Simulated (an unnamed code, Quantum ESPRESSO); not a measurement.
# Be2C (Fm-3m): converging a phonon run, part 5 of 5

Which settings are enough for the phonons of Be2C (Fm-3m)?

Quantum ESPRESSO 7.5; DFT LDA, scalar-relativistic, plane waves, GBRV ultrasoft pseudopotentials.

So far. Step 29 (Linear response at Γ, cutoff 56 Ry): The highest optical mode without the LO-TO term lies at 722.9 cm⁻¹, -0.2 from the run before, and the lowest at 675.6 cm⁻¹.

The database entry behind the starting cell differs from later determinations by our own check (0.1 to 0.3 % short, probably kX units), so it need not match the best structure at ambient conditions.

**30. The series together: ecutwfc**

No sum rule. Series, by row:

```csv
ecutwfc (Ry),mode 1 (cm⁻¹),mode 2 (cm⁻¹),mode 3 (cm⁻¹),mode 4 (cm⁻¹),mode 5 (cm⁻¹),mode 6 (cm⁻¹),mode 7 (cm⁻¹),mode 8 (cm⁻¹),mode 9 (cm⁻¹),mean ε∞,pressure (GPa)
16,139.7,139.7,139.7,714.9,714.9,714.9,838.3,838.3,838.3,6.922,-409.4
22,-30.6,-30.6,-30.6,684.5,684.5,684.5,698.3,698.3,698.3,6.857,-98.6
29,-27.71,-27.71,-27.71,675.4,675.4,675.4,721.7,721.7,721.7,6.851,-15.05
36,-16.96,-16.96,-16.96,674.8,674.8,674.8,722.9,722.9,722.9,6.854,-1.97
45,14.01,14.01,14.01,675.5,675.5,675.5,723.1,723.1,723.1,6.853,-0.06
56,-8.63,-8.63,-8.63,675.6,675.6,675.6,722.9,722.9,722.9,6.853,0.14
```

Shifts of the modes along the series. Table of frequency less that of the tightest run by ecutwfc:

```csv
ecutwfc (Ry),optical mode 1 (cm⁻¹),optical mode 4 (cm⁻¹)
16.0,39.3,115
22.0,8.81,-24.6
29.0,-0.21,-1.17
36.0,-0.85,0.03
45.0,-0.14,0.24
56.0,0,0
```

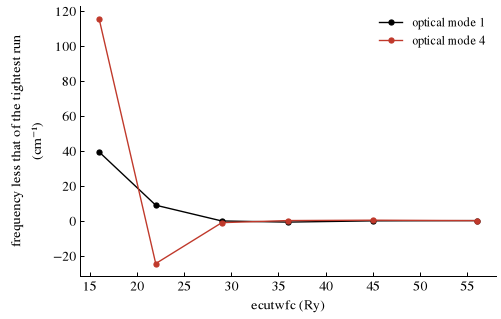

Frequency less that of the tightest run against ecutwfc.

The loosest runs are far off; in its optical modes the run next to the reference lies 0.24 cm⁻¹ from it.

**31. A second program**

The same cell goes through another code, with its own cutoff. The potentials differ. Its k mesh is centred on Γ.

This step: DFT LDA, scalar-relativistic, plane waves, PseudoDojo norm-conserving pseudopotentials (unnamed code).

Input file input.yaml:

```yaml
crystal:
  lattice:
    - [-2.134737624, 0.0, 2.134737624]
    - [0.0, 2.134737624, 2.134737624]
    - [-2.134737624, 2.134737624, 0.0]
  atoms:
    - { symbol: Be, position: [0.75, 0.75, 0.75] }
    - { symbol: Be, position: [0.25, 0.25, 0.25] }
    - { symbol: C, position: [0.0, 0.0, 0.0] }
kpoints:
  mp_grid: { grid: [12, 12, 12] }
hamiltonian:
  xc: lda
  pseudopotentials: { kind: nc, accuracy: standard }
scf:
  occupations: { method: fixed }
output:
  eigenvalues: true
phonons:
  method: dfpt
  dielectric: true
  rigid_motions: translations
```

Started as:

```sh
$ dft run input.yaml --threads 4 --pin off --max-ram 8192MiB --backend cpu --events-out ev --progress --plain --runs-dir out
```

Output:

```text
Engine: dft, aarch64-unknown-linux-gnu
Pseudopotentials: kind: nc
Pseudopotential: Be, nc, valence charge 4, recommended cutoff 1197.300995 eV (normal), Be.nc.paw (PseudoDojo's, or run here from an input of PseudoDojo's; its table is named by hamiltonian.pseudopotentials.accuracy)
Pseudopotential: C, nc, valence charge 4, recommended cutoff 1115.666836 eV (normal), C.nc.paw (PseudoDojo's, or run here from an input of PseudoDojo's; its table is named by hamiltonian.pseudopotentials.accuracy)
Functional definition: SPW92
  exchange = slater_x
  correlation = pw_c
Crystal: 3 atoms, lattice volume = 19.456 Å³
Basis set: ecut = 1197.300995 eV, 1837 PW (Γ), exchange–correlation on 72×72×72 points (8 copies of the dense FFT grid, shifted against one another)
Bands: 10, of which v1, the nominal top of the filled ones, is band 6 counted from 1 (5 counted from 0)
Symmetry: 48 space group operations
k-points: 280 of 1728 (irreducible under 4 space group operations, time reversal used)
Non-local potential: Be, projectors of the file, l = 0: 2, l = 1: 2
Non-local potential: C, projectors of the file, l = 0: 2, l = 1: 2
Initial density: superposition of atomic densities (chi_scale 0.1, normalization cell, long waves kept (reshape's long-wave potential 0.00 eV rms))
Initial wavefunctions: pseudopotential atomic-orbital guess
Functional: x = slater, c = lda
SCF iter   1: F=—  HF=-918.482982 eV  |F-HF|=—  |Δ(HF+E_count)|=         —  Δρ=9.91e-2  dr2=2.28e0  ethr=3.10e-3  ⟨swp⟩=4.0  Hψ=17683  notcnv=0  defer=507
preconditioner: auto → none  [insulator: Δε(μ)=2.542 eV  Ē_g=14.674 eV  n_scr=0 (ndim 8)  ℏωp=23.8 eV  f_vac=0.000  ε∞_Penn≈3.6]
SCF iter   2: F=—  HF=-917.793382 eV  |F-HF|=—  |Δ(HF+E_count)|=   6.90e-1  Δρ=3.63e-2  dr2=1.75e-1  ethr=3.10e-3  ⟨swp⟩=2.5  Hψ=7016  notcnv=0  defer=504
SCF iter   3: F=—  HF=-917.744023 eV  |F-HF|=—  |Δ(HF+E_count)|=   4.94e-2  Δρ=1.46e-2  dr2=2.70e-2  ethr=1.46e-3  ⟨swp⟩=2.3  Hψ=4097  notcnv=0  defer=557
SCF iter   4: F=—  HF=-917.737035 eV  |F-HF|=—  |Δ(HF+E_count)|=   6.99e-3  Δρ=2.33e-3  dr2=6.50e-4  ethr=2.25e-4  ⟨swp⟩=2.0  Hψ=3363  notcnv=0  defer=557
SCF iter   5: F=—  HF=-917.736881 eV  |F-HF|=—  |Δ(HF+E_count)|=   1.55e-4  Δρ=2.19e-4  dr2=5.70e-6  ethr=5.42e-6  ⟨swp⟩=1.8  Hψ=3056  notcnv=0  defer=553
SCF iter   6: F=—  HF=-917.736868 eV  |F-HF|=—  |Δ(HF+E_count)|=   1.34e-5  Δρ=1.25e-5  dr2=1.10e-8  ethr=4.75e-8  ⟨swp⟩=2.0  Hψ=3652  notcnv=0  defer=3
SCF iter   7: F=—  HF=-917.736867 eV  |F-HF|=—  |Δ(HF+E_count)|=   7.13e-7  Δρ=2.08e-6  dr2=6.54e-10  ethr=9.20e-11  ⟨swp⟩=2.1  Hψ=3978  notcnv=0  defer=1
SCF iter   8: F=-917.736867 eV  HF=-917.736867 eV  |F-HF|=1.75e-11  |Δ(HF+E_count)|=  2.01e-10  Δρ=4.00e-7  dr2=2.36e-11  ethr=1.00e-12  ⟨swp⟩=7.2  Hψ=15139  notcnv=0
SCF 1 converged in 8 iterations: F = -917.736867 eV  dr2 = 2.36e-11
NSCF: frozen V_eff on 2 k-points
DFPT response loops at Γ: preconditioner auto → none (the input reference at scf.mixing.eps_inf says where Resta's filter doesn't serve); β = 0.50; Broyden in place of MSR1
── the response to a field inside a basis, on 12×12×12 k-points: an SCF that follows is theirs, and a resumed run solves both again ──
Bands: 7, of which v1, the nominal top of the filled ones, is band 6 counted from 1 (5 counted from 0)
k-points: 182 of 1728 (irreducible under 12 space group operations)
Initial density: handed on by an earlier stage of this run
Initial wavefunctions: pseudopotential atomic-orbital guess (no wavefunctions were taken with the density)
Eigensolver: Dense (182 Hₖ)
SCF iter   1: F=—  HF=-917.735483 eV  |F-HF|=—  |Δ(HF+E_count)|=         —  Δρ=6.01e-5  dr2=9.22e-8  ethr=1.00e-1
preconditioner: auto → none  [insulator: Δε(μ)=1.415 eV  Ē_g=11.148 eV  n_scr=0 (ndim 8)  ℏωp=23.8 eV  f_vac=0.000  ε∞_Penn≈5.6]
SCF iter   2: F=-917.735483 eV  HF=-917.735483 eV  |F-HF|=2.01e-8  |Δ(HF+E_count)|=   5.63e-8  Δρ=2.97e-5  dr2=2.11e-8  ethr=7.69e-10
SCF 1 converged in 2 iterations: F = -917.735483 eV  dr2 = 2.11e-8
DFPT response loops at Γ: mixed as the last ones told, above
SCF converged after 8 iterations
Free energy (F): -917.736867 eV
Harris-Foulkes:  -917.736867 eV  (|F-HF|=1.75e-11)
Internal energy: -917.736867 eV  (E = F + TS)
E sigma→0 (E₀):  -917.736867 eV
Fermi energy:    10.392741 eV
--- Per-component energies (eV) ---
  E_band       = -319.068901
  E_kinetic    = 590.692711
  E_local      = -471.228730  (includes V_loc(G=0)·N_el)
  E_nonlocal   = -461.110742
  E_hartree    = 128.627559
  E_xc         = -188.241876
  E_vxc        = -234.677258  (∫ρ·V_xc dr)
  E_ewald      = -516.475788
  E_smearing   = -0.000000  (= −TS)
  E_closure    = 0.000000  (closes the sum)
  Σ components = -917.736867   (vs F -917.736867, Δ=0.00e0)
--- Band table (eV; the first three rows and the last of 280) ---
  k-point 0: bands = ["-87.4889", "-87.4416", "-4.7730", "10.3927", "10.3927", "10.3927", "14.5209", "14.5209", "14.5209", "17.7220"]
  k-point 1: bands = ["-87.4881", "-87.4424", "-4.6609", "9.3900", "10.1597", "10.1597", "14.8568", "14.8568", "15.2221", "17.9309"]
  k-point 2: bands = ["-87.4856", "-87.4446", "-4.3268", "7.4735", "9.6653", "9.6653", "15.5299", "15.5299", "16.2314", "18.5184"]
  k-point 279: bands = ["-87.4725", "-87.4567", "-1.0891", "3.5491", "5.4731", "5.4731", "11.6055", "16.5329", "23.9314", "23.9314"]
--- Phonons (Γ-DFPT): 2 representative perturbations + reference, on 280 of 1728 k-points (Σ response iterations 6) ---
  k mesh reduced under 4 symmetry operations, with k and −k counted as one. Each operation leaves every solved perturbation unchanged. A smaller set is not considered because the run solves the response to a homogeneous field
  ASR residual: 3.912e-4 → 0.000e0 eV/Å²; symmetrization residual: 8.796e-7 eV/Å²
  ASR residual per site (eV/Å²): 2.60e-5 2.60e-5 3.91e-4
  Γ frequencies (cm⁻¹): 0.00 0.00 0.00 676.82 676.82 676.82 723.72 723.72 723.72
  ε∞ (high-frequency dielectric tensor):
        6.837845    -0.000000    -0.000000
       -0.000000     6.837845     0.000000
       -0.000000     0.000000     6.837845
  ε⁰ (static dielectric tensor: ions relaxed, cell fixed):
       13.962812     0.000000    -0.000000
        0.000000    13.962812    -0.000000
       -0.000000    -0.000000    13.962812
  ε⁰ − ε∞ (ionic part):
        7.124967     0.000000     0.000000
        0.000000     7.124967    -0.000000
        0.000000    -0.000000     7.124967
  softest optical mode at Γ: 676.82 cm⁻¹; the repairs (sum rule, projections) moved no ω² at Γ by more than (3.02 cm⁻¹)²
  Born effective charges Z* (e; rows j = field, columns β = displacement):
    site 0:
         1.52495   -0.00000   -0.00000
         0.00000    1.52495   -0.00000
        -0.00000   -0.00000    1.52495
    site 1:
         1.52495   -0.00000   -0.00000
         0.00000    1.52495    0.00000
        -0.00000    0.00000    1.52495
    site 2:
        -3.04990    0.00000    0.00000
        -0.00000   -3.04990   -0.00000
         0.00000   -0.00000   -3.04990
  Z* charge neutrality: 5.206e-4 e pre-enforcement
  solved inside a basis spanned on kpoints, on 12×12×12 k-points, its susceptibility summed on 16×16×16: ε∞ is read to err by 2.0e-2, Z* by 1.0e-2 e (field_mesh: kpoints solves on kpoints); Z* is corrected for what the basis lacks
  optical modes at Γ without the LO–TO term, one row a degenerate level:
      ω (cm⁻¹)  modes    IR ((D/Å)²/amu)
        676.82      3            89.3199
        723.72      3             0.0000
  optical modes at Γ + LO–TO along q̂ = [1.0000, 0.0000, 0.0000]:
      ω (cm⁻¹)  modes    IR ((D/Å)²/amu)
        676.82      2            59.5466
        723.72      3             0.0000
        967.16      1            29.7733
  optical modes at Γ + LO–TO along q̂ = [0.0000, 1.0000, 0.0000]:
      ω (cm⁻¹)  modes    IR ((D/Å)²/amu)
        676.82      2            59.5466
        723.72      3             0.0000
        967.16      1            29.7733
  optical modes at Γ + LO–TO along q̂ = [0.0000, 0.0000, 1.0000]:
      ω (cm⁻¹)  modes    IR ((D/Å)²/amu)
        676.82      2            59.5466
        723.72      3             0.0000
        967.16      1            29.7733
```

Wall time 28 s (4 threads of Arm Neoverse V1, shared host); peak memory 0.94 GiB.

Read from the output:

```yaml
gap_on_the_k_mesh: 1.213 eV
sum_rule_residual_before_enforcement: 3.91e-4 eV/Å²
miss_of_the_charge_sum_rule: 5.21e-4 e
estimated_error_of_the_dielectric_tensor: 0.01994
estimated_error_of_the_born_charges: 0.01006 e
highest_optical_zone_centre_mode_no_lo_to_term: 723.7 cm⁻¹
lowest_optical_zone_centre_mode: 676.8 cm⁻¹
mean_high_frequency_dielectric_constant: 6.838
largest_born_charge_in_size_third_of_the_trace: 3.050 e
mean_static_dielectric_constant: 13.96
highest_mode_moved_by_the_lo_to_term: 967.2 cm⁻¹
```

Transverse modes. Infrared lines, with heights relative to the strongest:

```csv
position (cm⁻¹),label,"IR intensity ((D/Å)²/amu), degenerate modes summed, relative"
677,T1u,100
724,T2g,0.0
```

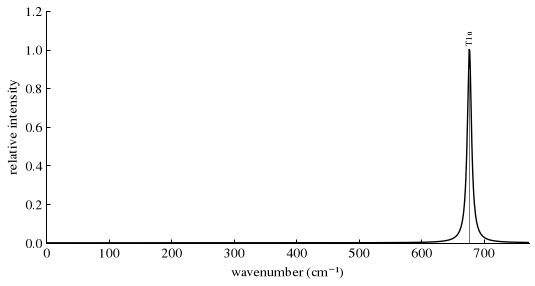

The infrared spectrum, broadened with Lorentzians of width 8 cm⁻¹; bars mark the lines.

**32. The two compared: QE GBRV and the unnamed code, PseudoDojo**

Numbers from this step:

```
root-mean-square difference : 1.16 cm⁻¹
largest difference          : 1.4 cm⁻¹
```

Frequencies side by side, by row:

```csv
q (reciprocal lattice),mode,QE GBRV (cm⁻¹),"unnamed code, PseudoDojo (cm⁻¹)"
0 0 0,1,0,0
0 0 0,2,0,0
0 0 0,3,0,0
0 0 0,4,675.4,676.8
0 0 0,5,675.4,676.8
0 0 0,6,675.4,676.8
0 0 0,7,722.9,723.7
0 0 0,8,722.9,723.7
0 0 0,9,722.9,723.7
```

The two runs side by side. Further quantities:

```csv
quantity,QE GBRV,"unnamed code, PseudoDojo"
mean ε∞,6.853,6.838
"largest Born charge in size (e; the first before, the second after the charge sum rule)",3.041,3.05
```

At the zone centre the largest difference (acoustic modes at Γ apart) is 0.2 % of the highest mode.

**33. Results**

```json
{"space group after relaxation": "Fm-3m", "volume per atom": "6.49 Å³", "gap on the k-mesh": "1.20 eV", "highest optical zone-centre mode (no LO-TO term)": "722.9 cm⁻¹", "lowest optical zone-centre mode": "675.4 cm⁻¹", "highest mode moved by the LO-TO term": "965.8 cm⁻¹", "mean high-frequency dielectric constant": "6.85", "largest Born charge in size (third of the trace)": "3.04 e", "mean static dielectric constant": "14.0", "imaginary optical modes at the zone centre (no q mesh in this session)": "none", "shift between the two tightest values of ecutrho/ecutwfc": "0.46 cm⁻¹", "shift between the two tightest values of ecutwfc": "0.24 cm⁻¹", "largest difference from the unnamed code, PseudoDojo": "1.4 cm⁻¹"}
```

**Reading.** The step to the tightest ecutwfc moves no mode (acoustic ones at Γ apart) by more than 0.25 cm⁻¹, and from ecutwfc 36 Ry on these modes hold within 1 cm⁻¹ of the tightest run. Over the series in ecutwfc the highest listed mode runs from 698.3 to 838.3 cm⁻¹. The step to the tightest ecutrho/ecutwfc moves no mode (acoustic ones at Γ apart) by more than 0.50 cm⁻¹, and from ecutrho/ecutwfc 4 on these modes hold within 1 cm⁻¹ of the tightest run. Over the series in ecutrho/ecutwfc the highest listed mode runs from 722.3 to 723.1 cm⁻¹. At the LDA level the optical modes of Be2C (Fm-3m) at the zone centre (no LO-TO term) run from 675 to 723 cm⁻¹. Along the directions run, the highest mode that the macroscopic field moves lies at 966 cm⁻¹. Lattice motion raises the mean dielectric constant from 6.853 to 14.01. Of the 6 optical modes, 3 are infrared active alone and 3 are Raman active alone; inversion symmetry keeps the two sets apart. QE GBRV and the unnamed code, PseudoDojo differ by 1.2 cm⁻¹ in the root mean square and by 1.4 cm⁻¹ at most, 0.2 % of the highest mode compared (acoustic modes at Γ left out); the two use different potentials, and the cell was not relaxed for the second set. These are harmonic frequencies at zero temperature: anharmonic shifts and linewidths and thermal expansion are left out. The LDA runs differ in the fit of the correlation energy, Perdew-Zunger in some and Perdew-Wang in others.

[Host names and launcher messages were left out of these logs when they were recorded.]

[Logs are printed without paths, hosts, clocks, repeated set-up lines and the standing remarks that a program may print on its own settings, such as how far it seeks lower states.]

[Hosts, paths, dates, database ids (printed as entryN), source tags and the programs' standing remarks are cut or masked in the printed files.]
